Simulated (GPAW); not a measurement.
Two runs on SnBr2 (P-3m1).

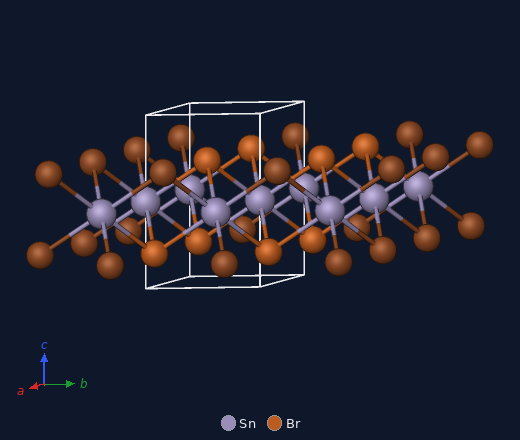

The structure (tin purple, bromine orange). 2×2×1 cells are drawn. Some periodic images of atoms are drawn too.

```xyz
3
Lattice="4.3298 0.0000 0.0000 -2.1649 3.7497 0.0000 0.0000 0.0000 6.5599" Properties=species:S:1:pos:R:3 pbc="T T T"
Sn    0.0000    0.0000    3.2800
Br    2.1649    1.2499    1.6072
Br    0.0000    2.4998    4.9528
```

The cell and positions are those that the Materials Project relaxed with its own functionals (PBE, PBE+U or r2SCAN), kept fixed.

The first (GPAW, G0W0 on LDA, PAW, 3×3×2 mesh, 166 bands, screening to 78 eV, Godby-Needs plasmon pole) moved the gap on the mesh from 1.75 eV to 2.80 eV.

Q: What gap does the second give (GPAW, one-shot HSE06 on LDA, PAW, 3×3×2 mesh, static)?

2.70 eV, that is −0.09 eV from the first. A hybrid holds a fixed share of exchange, and no screening is computed.

The 3×3×2 mesh is coarse for this cell, which bears on the long-range parts of exchange and screening.

Measured cost of this study's runs, whether or not they are used above (GPAW, SnBr2, 3 atoms, cutoff 450 eV), all on 4 MPI ranks of Arm Neoverse V1, shared host:

| run | level | k-mesh | bands | screening cutoff | frequencies | wall time |
| --- | --- | --- | --- | --- | --- | --- |
| SCF | LDA | 6×6×4 | – | – | – | 9.7 s |
| states at fixed density | LDA | 3×3×2 | 368 | – | – | 40 s |
| G0W0 | LDA | 3×3×2 | 166 | 78 eV | plasmon pole | 36 s |
| hybrid levels | HSE06 on LDA | 3×3×2 | – | – | – | 3.4 s |

Each time is that of one step. Some steps read the files of earlier runs, which need not all be listed here.

[Paths, hosts, dates, memory and timing lines, banners, echoed tables and standing remarks are left out of the program output.]

[Logs are printed without paths, hosts, clocks, repeated set-up lines and the standing remarks that a program may print on its own settings, such as how far it seeks lower states.]

[Runs of the session that timed out or met a known fault of the program may be left out.]

[Hosts, paths, dates, database ids (printed as entryN), source tags and the programs' standing remarks are cut or masked in the printed files.]
